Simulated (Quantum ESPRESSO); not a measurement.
# Surface and inner atoms of Al: density of states

A free-standing slab of Al with (210) faces, 12 atomic layers thick. Calculated in Quantum ESPRESSO with the PBEsol functional (a plane-wave cutoff of 544 eV and 18 × 18 × 1 k-points). Curves are smoothed (Gaussian, σ = 0.15 eV).

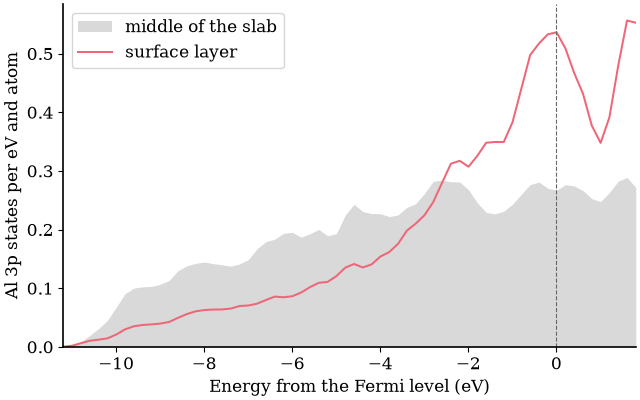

In the range drawn the filled Al 3p states of a surface atom lie at −2.89 eV on average, those of an atom in the middle of the slab at −4.27 eV. At the Fermi level the surface atom has 0.54 Al 3p states per eV, the inner one 0.27.

So thin a slab has no true bulk in its middle.

Measured cost of this study's runs, whether or not they are used above (PBEsol, Al, 12 atoms, k-mesh 18×18×1, cutoff 544.2 eV), all on 8 MPI ranks of Arm Neoverse V1, shared host:

| program | run | wall time |
| --- | --- | --- |
| Quantum ESPRESSO's pw.x | SCF | 8.1 min |
| Quantum ESPRESSO's projwfc.x | projections | 5.2 s |

Each time is that of one step. Some steps read the files of earlier runs, which need not all be listed here.

[This study's Quantum ESPRESSO runs used version 7.5.]
